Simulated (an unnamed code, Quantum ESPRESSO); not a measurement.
**GdS (Fm-3m): what a setting does to the phonons**

Which settings are enough for the phonons of GdS (Fm-3m)?

Calculated with Quantum ESPRESSO 7.5; DFT PBEsol, scalar-relativistic, plane waves, PseudoDojo norm-conserving, 4f in core pseudopotentials.

### 1. Set-up

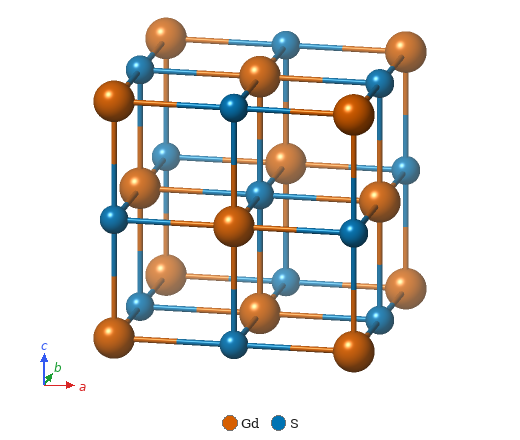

The cell as given, slightly off an axis (gadolinium orange, sulfur blue). This picture shows the conventional cell, with its axes. Some periodic images of atoms are drawn too.

### 2. A first look

Before anything dear is run, a loose run with smearing shows whether this is a metal and how far the cell is from rest.

probe.in reads:

```
 &control
    calculation='scf',
    prefix='x',
    outdir='./tmp',
    pseudo_dir='./pseudo',
    tprnfor=.true.,
    tstress=.true.,
    verbosity='high',
 /
 &system
    ibrav=2,
    celldm(1)=10.56583066,
    nat=2,
    ntyp=2,
    ecutwfc=44.0,
    input_dft='pbesol',
    occupations='smearing',
    smearing='gaussian',
    degauss=0.01,
 /
 &electrons
    conv_thr=1.0d-07,
    mixing_beta=0.7,
    electron_maxstep=100,
 /
ATOMIC_SPECIES
 Gd    157.2500  Gd.upf
 S      32.0600  S.upf
ATOMIC_POSITIONS crystal
 Gd     0.000000000   0.000000000   0.000000000
 S      0.500000000   0.500000000   0.500000000
K_POINTS automatic
 6 6 6 0 0 0
```

Started as:

```
$ OMP_NUM_THREADS=1 mpirun -n 4 pw.x -nk 4 -in probe.in > probe.out
```

Output:

```text
[banners, grids, parts of the stress and lines that vanish by symmetry left out]
Program PWSCF v.7.5
     IMPORTANT: XC functional enforced from input :
     Exchange-correlation= PBESOL
                           (   1   4  10   8   0   0   0)
[...]
kinetic-energy cutoff     =      44.0000  Ry
     charge density cutoff     =     176.0000  Ry
     scf convergence threshold =      1.0E-07
[...]
Exchange-correlation= PBESOL
                           (   1   4  10   8   0   0   0)
[...]
48 Sym. Ops., with inversion, found
[...]
(     0          1          0      )
                  (     0          0          1      )
[...]
(  0.0000000  1.0000000  0.0000000 )
                  (  0.0000000  0.0000000  1.0000000 )
[...]
(     1          0         -1      )
[...]
(  0.0000000 -1.0000000  0.0000000 )
[...]
(     0          1         -1      )
                  (     0          1          0      )
[...]
( -1.0000000  0.0000000  0.0000000 )
                  (  0.0000000  1.0000000  0.0000000 )
[...]
number of k points=    16  Gaussian smearing, width (Ry)=  0.0100
[...]
End of self-consistent calculation
[...]
the Fermi energy is    12.3294 ev
!    total energy              =    -105.37626118 Ry
[...]
convergence has been achieved in   8 iterations
[...]
atom    1 type  1   force =     0.00000000    0.00000000    0.00000000
     atom    2 type  2   force =     0.00000000    0.00000000    0.00000000
[...]
Total force =     0.000000     Total SCF correction =     0.000000
[...]
total   stress  (Ry/bohr**3)                   (kbar)     P=      -46.01
[...]
XML data file, charge density, pseudopotentials, collected wavefunctions

   JOB DONE.
```

Elapsed: 2 s, on 4 MPI ranks of Arm Neoverse V2, shared host.

Numbers from this step:

```
volume per atom   : 21.85 Å³
pressure          : -4.601 GPa
gap on the k-mesh : 0 eV
```

No gap opens on this mesh, so smearing is kept; the start stands at -4.6 GPa.

### 3. Relaxation

The harmonic expansion starts where the forces on the atoms vanish, and stress shifts the frequencies, so cell and atoms are relaxed with tight thresholds.

relax.in reads:

```
 &control
    calculation='vc-relax',
    prefix='x',
    outdir='./tmp',
    pseudo_dir='./pseudo',
    tprnfor=.true.,
    tstress=.true.,
    forc_conv_thr=2.0d-05,
    etot_conv_thr=1.0d-07,
    nstep=40,
 /
 &system
    ibrav=2,
    celldm(1)=10.56583066,
    nat=2,
    ntyp=2,
    ecutwfc=44.0,
    input_dft='pbesol',
    occupations='smearing',
    smearing='mv',
    degauss=0.02,
 /
 &electrons
    conv_thr=1.0d-11,
    mixing_beta=0.7,
    electron_maxstep=100,
 /
 &ions
 /
 &cell
    press_conv_thr=0.1,
 /
ATOMIC_SPECIES
 Gd    157.2500  Gd.upf
 S      32.0600  S.upf
ATOMIC_POSITIONS crystal
 Gd     0.000000000   0.000000000   0.000000000
 S      0.500000000   0.500000000   0.500000000
K_POINTS automatic
 10 10 10 0 0 0
```

Started as:

```
$ OMP_NUM_THREADS=1 mpirun -n 4 pw.x -nk 4 -in relax.in > relax.out
```

Output:

```text
[banners, grids, parts of the stress and lines that vanish by symmetry left out]
[banner, memory and clock lines left out]
Program PWSCF v.7.5

[...]
Exchange-correlation= PBESOL
                           (   1   4  10   8   0   0   0)
[...]
kinetic-energy cutoff     =      44.0000  Ry
     charge density cutoff     =     176.0000  Ry
     scf convergence threshold =      1.0E-11
[...]
energy convergence thresh.=      1.0E-07
     force convergence thresh. =      2.0E-05
     press convergence thresh. =      1.0E-01
     Exchange-correlation= PBESOL
                           (   1   4  10   8   0   0   0)
[...]
48 Sym. Ops., with inversion, found
[...]
number of k points=    47  Marzari-Vanderbilt smearing, width (Ry)=  0.0200
[...]
c_bands:  1 eigenvalues not converged
[...]
End of self-consistent calculation
[...]
the Fermi energy is    12.2738 ev
!    total energy              =    -105.37388461 Ry
[...]
convergence has been achieved in  14 iterations
[...]
atom    1 type  1   force =     0.00000000    0.00000000    0.00000000
     atom    2 type  2   force =     0.00000000    0.00000000    0.00000000
     Total force =     0.000000     Total SCF correction =     0.000000
[...]
total   stress  (Ry/bohr**3)                   (kbar)     P=      -45.21
[...]
number of bfgs steps    =   0
[...]
CELL_PARAMETERS (alat= 10.56583066)
[...]
ATOMIC_POSITIONS (crystal)
Gd               0.0000000000        0.0000000000        0.0000000000
S                0.5000000000        0.5000000000        0.5000000000
[...]
New effective cutoffs (rho, wfc):  176.69   44.68
[...]
End of self-consistent calculation
[...]
the Fermi energy is    12.5773 ev
!    total energy              =    -105.37548323 Ry
[...]
convergence has been achieved in   8 iterations
[...]
atom    1 type  1   force =     0.00000000    0.00000000    0.00000000
     atom    2 type  2   force =     0.00000000    0.00000000    0.00000000
     Total force =     0.000000     Total SCF correction =     0.000000
[...]
total   stress  (Ry/bohr**3)                   (kbar)     P=      -24.08
[...]
number of bfgs steps    =   1
[...]
CELL_PARAMETERS (alat= 10.56583066)
[...]
ATOMIC_POSITIONS (crystal)
Gd              -0.0000000000        0.0000000000       -0.0000000000
S                0.5000000000        0.5000000000        0.5000000000
[...]
New effective cutoffs (rho, wfc):  179.75   45.45
[...]
End of self-consistent calculation
[...]
the Fermi energy is    12.9205 ev
!    total energy              =    -105.37604635 Ry
[...]
convergence has been achieved in   9 iterations
[...]
atom    1 type  1   force =     0.00000000    0.00000000    0.00000000
     atom    2 type  2   force =     0.00000000    0.00000000    0.00000000
     Total force =     0.000000     Total SCF correction =     0.000000
[...]
total   stress  (Ry/bohr**3)                   (kbar)     P=        2.02
[...]
number of bfgs steps    =   2
[...]
CELL_PARAMETERS (alat= 10.56583066)
[...]
ATOMIC_POSITIONS (crystal)
[...]
New effective cutoffs (rho, wfc):  179.51   45.39
[...]
End of self-consistent calculation
[...]
the Fermi energy is    12.8940 ev
!    total energy              =    -105.37605001 Ry
[...]
convergence has been achieved in   6 iterations
[...]
atom    1 type  1   force =     0.00000000    0.00000000    0.00000000
     atom    2 type  2   force =     0.00000000    0.00000000    0.00000000
     Total force =     0.000000     Total SCF correction =     0.000000
[...]
total   stress  (Ry/bohr**3)                   (kbar)     P=       -0.08
[...]
number of bfgs steps    =   3
[...]
small trust_radius: resetting bfgs history
[...]
CELL_PARAMETERS (alat= 10.56583066)
[...]
ATOMIC_POSITIONS (crystal)
[...]
New effective cutoffs (rho, wfc):  179.52   45.39
[...]
End of self-consistent calculation
[...]
the Fermi energy is    12.8945 ev
!    total energy              =    -105.37605001 Ry
[...]
convergence has been achieved in   4 iterations
[...]
atom    1 type  1   force =     0.00000000    0.00000000    0.00000000
     atom    2 type  2   force =    -0.00000000   -0.00000000   -0.00000000
     Total force =     0.000000     Total SCF correction =     0.000000
[...]
total   stress  (Ry/bohr**3)                   (kbar)     P=       -0.04
[...]
bfgs converged in   5 scf cycles and   4 bfgs steps
[...]
End of BFGS Geometry Optimization
     Final enthalpy           =    -105.3760500138 Ry
     File ./tmp/x.bfgs deleted, as requested
[...]
CELL_PARAMETERS (alat= 10.56583066)
[...]
ATOMIC_POSITIONS (crystal)
Gd              -0.0000000000        0.0000000000       -0.0000000000
S                0.5000000000        0.5000000000        0.5000000000
[...]
Final scf calculation at the relaxed structure.
[...]
kinetic-energy cutoff     =      44.0000  Ry
     charge density cutoff     =     176.0000  Ry
     scf convergence threshold =      1.0E-13
[...]
press convergence thresh. =      1.0E-01
     Exchange-correlation= PBESOL
                           (   1   4  10   8   0   0   0)
[...]
48 Sym. Ops., with inversion, found
[...]
number of k points=    47  Marzari-Vanderbilt smearing, width (Ry)=  0.0200
[...]
c_bands:  1 eigenvalues not converged
     c_bands:  3 eigenvalues not converged
     c_bands:  2 eigenvalues not converged
     c_bands:  1 eigenvalues not converged
     c_bands:  1 eigenvalues not converged
     c_bands:  4 eigenvalues not converged
[...]
End of self-consistent calculation
[...]
the Fermi energy is    12.8946 ev
!    total energy              =    -105.37589473 Ry
[...]
convergence has been achieved in  15 iterations
[...]
atom    1 type  1   force =    -0.00000000    0.00000000    0.00000000
     atom    2 type  2   force =     0.00000000    0.00000000   -0.00000000
     Total force =     0.000000     Total SCF correction =     0.000000
[...]
total   stress  (Ry/bohr**3)                   (kbar)     P=       -0.99
[...]
XML data file, charge density, pseudopotentials, collected wavefunctions
```

Run time: 21 s. Hardware: 4 MPI ranks.

Step by step:

```
step  energy less that of the first step (eV)  largest force (eV/Å)  pressure (GPa)  volume (Å³)
   1                                   0.0000                0.0000           -4.52        43.70
   2                                  -0.0218                0.0000           -2.41        42.70
   3                                  -0.0294                0.0000            0.20        41.61
   4                                  -0.0295                0.0000           -0.01        41.70
   5                                  -0.0295                0.0000            0.00        41.69
   6                                  -0.0273                0.0000           -0.10        41.69
```

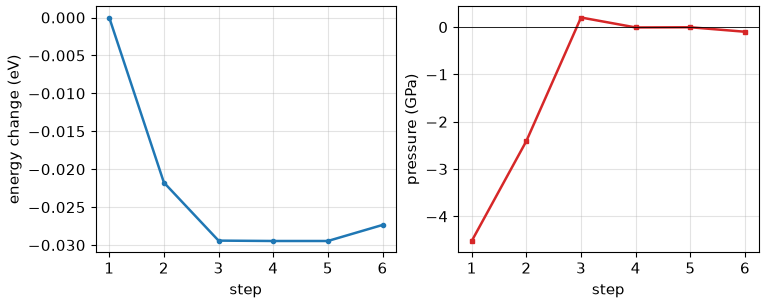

Energy and pressure along the relaxation.

| conventional cell, symmetrised | before | after | change |
| --- | --- | --- | --- |
| a (Å) | 5.591 | 5.504 | -1.6 % |
| b (Å) | 5.591 | 5.504 | -1.6 % |
| c (Å) | 5.591 | 5.504 | -1.6 % |
| volume (Å³/atom) | 21.85 | 20.85 | -4.6 % |

The relaxed structure:

```
Gd S
1.0
    -2.75220    0.00000    2.75220
     0.00000    2.75220    2.75220
    -2.75220    2.75220    0.00000
Gd S
1 1
Direct
  0.00000 0.00000 0.00000
  0.50000 0.50000 0.50000
```

The last row of the table of steps is pw.x's closing run on a basis chosen anew for the final cell, so its energy can jump.

Numbers from this step:

```
volume per atom : 20.85 Å³
pressure        : -0.09900 GPa
```

The volume changes by -4.6 % from the cell with which this run began.

### 4. Self-consistent run for the response

The response is built on this ground state, so it is converged far tighter than an energy would need. Smearing stays on, as the first look found no gap above 0.3 eV.

scf.in reads:

```
 &control
    calculation='scf',
    prefix='x',
    outdir='./tmp',
    pseudo_dir='./pseudo',
    tprnfor=.true.,
    tstress=.true.,
 /
 &system
    ibrav=2,
    celldm(1)=10.40181137,
    nat=2,
    ntyp=2,
    ecutwfc=44.0,
    input_dft='pbesol',
    occupations='smearing',
    smearing='mv',
    degauss=0.02,
 /
 &electrons
    conv_thr=1.0d-12,
    mixing_beta=0.7,
    electron_maxstep=100,
 /
ATOMIC_SPECIES
 Gd    157.2500  Gd.upf
 S      32.0600  S.upf
ATOMIC_POSITIONS crystal
 Gd     0.000000000   0.000000000   0.000000000
 S      0.500000000   0.500000000   0.500000000
K_POINTS automatic
 12 12 12 0 0 0
```

Started as:

```
$ OMP_NUM_THREADS=1 mpirun -n 4 pw.x -nk 4 -in scf.in > scf.out
```

Output:

```text
[banners, grids, parts of the stress and lines that vanish by symmetry left out]
[banner, memory and clock lines left out]
Program PWSCF v.7.5

[...]
Exchange-correlation= PBESOL
                           (   1   4  10   8   0   0   0)
[...]
kinetic-energy cutoff     =      44.0000  Ry
     charge density cutoff     =     176.0000  Ry
     scf convergence threshold =      1.0E-12
[...]
Exchange-correlation= PBESOL
                           (   1   4  10   8   0   0   0)
[...]
48 Sym. Ops., with inversion, found
[...]
number of k points=    72  Marzari-Vanderbilt smearing, width (Ry)=  0.0200
[...]
c_bands:  1 eigenvalues not converged
     c_bands:  1 eigenvalues not converged
[...]
End of self-consistent calculation
[...]
the Fermi energy is    12.8375 ev
!    total energy              =    -105.37630933 Ry
[...]
convergence has been achieved in  21 iterations
[...]
atom    1 type  1   force =     0.00000000    0.00000000    0.00000000
     atom    2 type  2   force =     0.00000000    0.00000000    0.00000000
     Total force =     0.000000     Total SCF correction =     0.000000
[...]
total   stress  (Ry/bohr**3)                   (kbar)     P=       -1.54
[...]
XML data file, charge density, pseudopotentials, collected wavefunctions
```

Wall time 10 s (4 MPI ranks).

Read from the output:

| Quantity | Value |
| --- | --- |
| pressure | -0.154 GPa |

The cell stands at -0.15 GPa, close enough for phonons.

### 5. Linear response at Γ

At q = 0 one unit cell holds all displacements; symmetry groups them into irreducible representations that are solved one by one. With smeared occupations no response to a homogeneous field can be asked.

ph.in reads:

```
phonons
 &inputph
    prefix='x',
    outdir='./tmp',
    fildyn='g.dyn',
    tr2_ph=1.0d-18,
    alpha_mix(1)=0.4,
    nmix_ph=8,
 /
0.000000000 0.000000000 0.000000000
```

Started as:

```
$ OMP_NUM_THREADS=1 mpirun -n 4 ph.x -nk 4 -in ph.in > ph.out
```

Output:

```text
[banners, grids, parts of the stress and lines that vanish by symmetry left out]
[banner, memory and clock lines left out]
Program PHONON v.7.5

     ./tmp/x.save/

     IMPORTANT: XC functional enforced from input :
     Exchange-correlation= PBESOL
                           (   1   4  10   8   0   0   0)
     Any further DFT definition will be discarded
     Please, verify this is what you really want

     G-vector sticks info

     Reading collected, re-writing distributed wavefunctions in ./tmp/

     Number and degeneracy of irreps per q-point
       N         xq(1)         xq(2)         xq(3)   N irreps
       1   0.000000000   0.000000000   0.000000000       2
        3   3

     Calculation of q =    0.0000000   0.0000000   0.0000000

Possibly too few bands at point    1   0.00000   0.00000   0.00000

     phonons

     bravais-lattice index     =            2
     lattice parameter (alat)  =      10.4018  a.u.
     unit-cell volume          =     281.3630 (a.u.)^3
     number of atoms/cell      =            2
     number of atomic types    =            2
     kinetic-energy cut-off    =      44.0000  Ry
     charge density cut-off    =     176.0000  Ry
     convergence threshold     =      1.0E-18
     beta                      =       0.4000
     number of iterations used =            8
     Exchange-correlation= PBESOL
                           (   1   4  10   8   0   0   0)

     celldm(1)=   10.40181  celldm(2)=    0.00000  celldm(3)=    0.00000
     celldm(4)=    0.00000  celldm(5)=    0.00000  celldm(6)=    0.00000

     crystal axes: (cart. coord. in units of alat)
               a(1) = ( -0.5000  0.0000  0.5000 )
               a(2) = (  0.0000  0.5000  0.5000 )
               a(3) = ( -0.5000  0.5000  0.0000 )

     reciprocal axes: (cart. coord. in units 2 pi/alat)
               b(1) = ( -1.0000 -1.0000  1.0000 )
               b(2) = (  1.0000  1.0000  1.0000 )
               b(3) = ( -1.0000  1.0000 -1.0000 )

     Atoms inside the unit cell:

     Cartesian axes

     site n.  atom      mass           positions (alat units)
        1  Gd    157.2500   tau(    1) = (    0.00000    0.00000    0.00000  )
        2  S      32.0600   tau(    2) = (   -0.50000    0.50000    0.50000  )

     Computing dynamical matrix for
                    q = (   0.0000000   0.0000000   0.0000000 )

     49 Sym.Ops. (with q -> -q+G )

     G cutoff =  482.3595  (  11017 G-vectors)     FFT grid: ( 32, 32, 32)

     number of k points=    72  Marzari-Vanderbilt smearing, width (Ry)=  0.0200
                       cart. coord. in units 2pi/alat
        k(    1) = (   0.0000000   0.0000000   0.0000000), wk =   0.0011574
        k(    2) = (  -0.0833333   0.0833333  -0.0833333), wk =   0.0092593
        k(    3) = (  -0.1666667   0.1666667  -0.1666667), wk =   0.0092593
        [... further k-points left out ...]

     PseudoPot. # 1 for Gd read from file:
     ./pseudo/Gd.upf
     Pseudo is Norm-conserving + core correction, Zval = 11.0
     Using radial grid of 1776 points,  7 beta functions with:
                l(1) =   0
                l(2) =   0
                l(3) =   1
                l(4) =   1
                l(5) =   2
                l(6) =   2
                l(7) =   3

     PseudoPot. # 2 for S  read from file:
     ./pseudo/S.upf
     Pseudo is Norm-conserving + core correction, Zval =  6.0
     Using radial grid of 1146 points,  6 beta functions with:
                l(1) =   0
                l(2) =   0
                l(3) =   1
                l(4) =   1
                l(5) =   2
                l(6) =   2

     Mode symmetry, O_h (m-3m)  point group:

     Atomic displacements:
     There are    2 irreducible representations

     Representation     1      3 modes -  To be done

     Representation     2      3 modes -  To be done

     Alpha used in Ewald sum =   1.7000

     Representation #   1 modes #   1   2   3

     Self-consistent Calculation
      thresh= 1.000E-02 alpha_mix =  0.400 |ddv_scf|^2 =  3.781E-07
      thresh= 6.149E-05 alpha_mix =  0.400 |ddv_scf|^2 =  1.997E-08
      thresh= 1.413E-05 alpha_mix =  0.400 |ddv_scf|^2 =  1.152E-09
      thresh= 3.394E-06 alpha_mix =  0.400 |ddv_scf|^2 =  1.773E-11
      thresh= 4.211E-07 alpha_mix =  0.400 |ddv_scf|^2 =  5.249E-13
      thresh= 7.245E-08 alpha_mix =  0.400 |ddv_scf|^2 =  8.822E-14
      thresh= 2.970E-08 alpha_mix =  0.400 |ddv_scf|^2 =  4.202E-16
      thresh= 2.050E-09 alpha_mix =  0.400 |ddv_scf|^2 =  2.020E-18
      thresh= 1.421E-10 alpha_mix =  0.400 |ddv_scf|^2 =  3.695E-19

     End of self-consistent calculation

     Convergence has been achieved

     Representation #   2 modes #   4   5   6

     Self-consistent Calculation
      thresh= 1.000E-02 alpha_mix =  0.400 |ddv_scf|^2 =  1.275E-06
      thresh= 1.129E-04 alpha_mix =  0.400 |ddv_scf|^2 =  8.670E-08
      thresh= 2.944E-05 alpha_mix =  0.400 |ddv_scf|^2 =  2.954E-09
      thresh= 5.435E-06 alpha_mix =  0.400 |ddv_scf|^2 =  1.449E-10
      thresh= 1.204E-06 alpha_mix =  0.400 |ddv_scf|^2 =  1.649E-12
      thresh= 1.284E-07 alpha_mix =  0.400 |ddv_scf|^2 =  2.726E-13
      thresh= 5.221E-08 alpha_mix =  0.400 |ddv_scf|^2 =  2.157E-15
      thresh= 4.644E-09 alpha_mix =  0.400 |ddv_scf|^2 =  4.553E-18
      thresh= 2.134E-10 alpha_mix =  0.400 |ddv_scf|^2 =  6.113E-19

     End of self-consistent calculation

     Convergence has been achieved

     Number of q in the star =    1
     List of q in the star:
          1   0.000000000   0.000000000   0.000000000

     Diagonalizing the dynamical matrix

     q = (    0.000000000   0.000000000   0.000000000 )

 **************************************************************************
     freq (    1) =      -0.187266 [THz] =      -6.246529 [cm-1]
     freq (    2) =      -0.187266 [THz] =      -6.246529 [cm-1]
     freq (    3) =      -0.187266 [THz] =      -6.246529 [cm-1]
     freq (    4) =       8.450321 [THz] =     281.872373 [cm-1]
     freq (    5) =       8.450321 [THz] =     281.872373 [cm-1]
     freq (    6) =       8.450321 [THz] =     281.872373 [cm-1]
 **************************************************************************

     Mode symmetry, O_h (m-3m)  point group:

     freq (   1-   3) =         -6.2  [cm-1]   --> T_1u G_15  G_4- I
     freq (   4-   6) =        281.9  [cm-1]   --> T_1u G_15  G_4- I
```

It took 59 s on 4 MPI ranks; 3.9 min of CPU time.

Numbers from this step:

* largest acoustic frequency at the zone centre before the sum rule: -6.25 cm⁻¹
* highest optical zone-centre mode (no LO-TO term): 281.9 cm⁻¹
* lowest optical zone-centre mode: 281.9 cm⁻¹

The acoustic modes at Γ come out as far as 6.2 cm⁻¹ from zero, where they should vanish, a small numerical error.

(Continued in part 2 of 4.)

[Host names and launcher messages were left out of these logs when they were recorded.]

[Logs are printed without paths, hosts, clocks, repeated set-up lines and the standing remarks that a program may print on its own settings, such as how far it seeks lower states.]

[Hosts, paths, dates, database ids (printed as entryN), source tags and the programs' standing remarks are cut or masked in the printed files.]
